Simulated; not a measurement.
# Phonons of KBr

KBr in the cubic space group Pm3̄m; a = 3.828 Å. Frequencies computed with LDA by linear response on a 4 × 4 × 4 mesh of wavevectors (a plane-wave cutoff of 420 eV and 8 × 8 × 8 k-points), at the computed lattice constants. The density of states is smoothed a little.

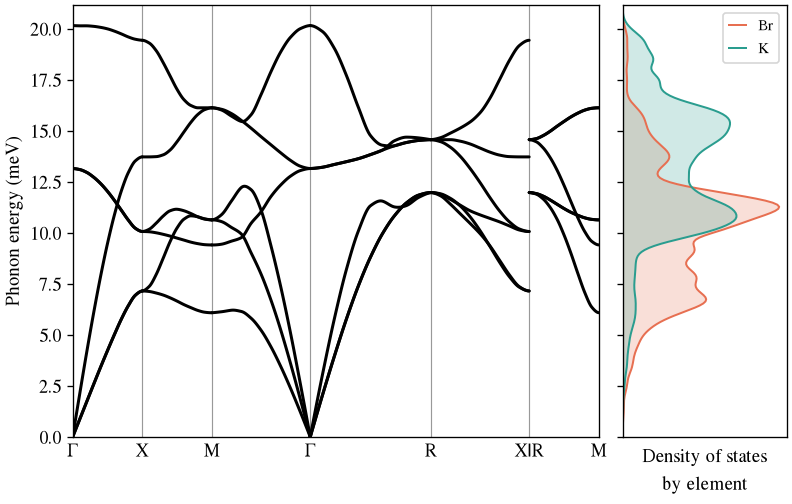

With two atoms in the primitive cell there are six branches, three of them acoustic. In the lowest 30 % of the frequency range Br has 74 % of the density of states, in the highest quarter K has 85 %. Half of the modes lie below 11.4 meV, and the density of states is highest near 11.2 meV. Along Γ–X, for example, the two lowest branches coincide: they are the transverse acoustic pair, which reaches 7.2 meV at X. The LO–TO splitting is included. It puts the highest mode at Γ, approached from X, at 20.2 meV; without it all modes there would lie at 13.1 meV or below.

KBr normally takes another structure (Fm3̄m).

The run (DFPT phonons, LDA, KBr, 2 atoms, k-mesh 8×8×8, cutoff 420 eV, q-mesh 4×4×4) took 68 s on 4 threads of Arm Neoverse V2, shared host.
